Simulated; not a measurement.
# Optical response of SnSe₂

SnSe₂, trigonal, space group P3̄m1 (No. 164), a = 3.811 Å and c = 6.136 Å. The program computed the response with r²SCAN, from independent transitions between the bands, on a mesh of 9 × 9 × 4 k-points, with Gaussian lines of 0.17 eV full width.

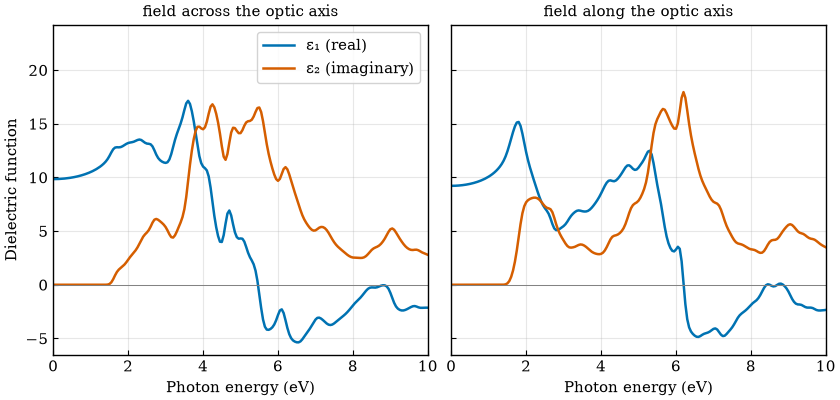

With the ions held still, the dielectric constant at zero frequency is 9.84 with the field across the optic axis; its root, 3.14, is the refractive index between the lattice vibrations and the gap. ε₂ is largest at 4.2 eV (16.8) and almost as large at 5.5 eV, with further clear peaks at 2.7 and 6.2 eV. ε₁ turns negative at 5.5 eV. With the field along the optic axis, ε₁ starts from 9.21 (an index of 3.03). ε₂ is largest at 6.2 eV, where it reaches 17.9, with further clear peaks at 2.2, 5.7 and 9.0 eV. ε₁ first turns negative at 6.2 eV. The smallest vertical gap on the mesh is 1.54 eV.

Weak waves in the curves can still stem from the k-mesh. Excitons are missing, so measured absorption is stronger near its onset. Local fields are left out too. The smallest gap of all, 1.10 eV on the mesh, is indirect; the weak absorption that sets in there needs phonons and is missing here. r²SCAN as a rule gives too small gaps, so direct absorption probably starts at a higher energy in the real crystal. Spin–orbit coupling, sizeable for Sn, isn't included.

Run time: 32 s on 4 threads of AMD EPYC 9R45 (Zen 5), shared host (SCF and optical response, r2SCAN, SnSe2, 3 atoms, k-mesh 7×7×4, cutoff 500 eV, dense mesh 9×9×4).
